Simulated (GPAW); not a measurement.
# Light absorbed by a sheet of MgCl₂

A sheet of MgCl₂, a = 3.676 Å in the plane. Its cell was built from a single layer of CdCl₂, with all Cd replaced by Mg. The run used PBE in GPAW, in the random-phase approximation with local fields, on a mesh of 18 × 18 × 1 k-points, with Lorentzian lines of 0.30 eV full width, widened afterwards by a Gaussian of 0.33 eV to dampen the ripples of the k-mesh. The curve is for a free sheet in a vacuum, with light falling on it at a right angle.

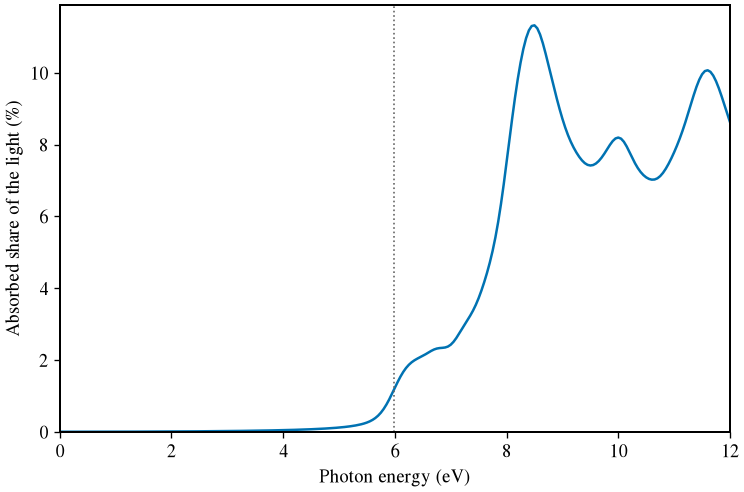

The dotted line marks the smallest vertical gap on the mesh, 5.98 eV. In the range drawn absorption is strongest at 8.5 eV, where the sheet takes up 11.3 % of the light.

Small bumps, above all near the onset, can be left over from the k-mesh. The attraction between electron and hole, which binds excitons especially strongly in sheets, is left out. PBE as a rule gives too small a gap, which the missing attraction, strong in sheets, offsets in part. Whether the sheet is stable in this form isn't tested.

Values given without a source come from calculations.

Wall times in the study that this comes from, which may hold more runs than are used here (GPAW, PBE, MgCl2, 3 atoms, cutoff 500 eV), all on 1 thread of Arm Neoverse V1, shared host:

| run | k-mesh | local-field cutoff | wall time |
| --- | --- | --- | --- |
| SCF | 7×7×1 | – | 57 s |
| states at fixed density | 18×18×1 | – | 21 min |
| dielectric function | 18×18×1 | 60 eV | 2.4 min |

Each time is that of one step. Some steps read the files of earlier runs, which need not all be listed here.
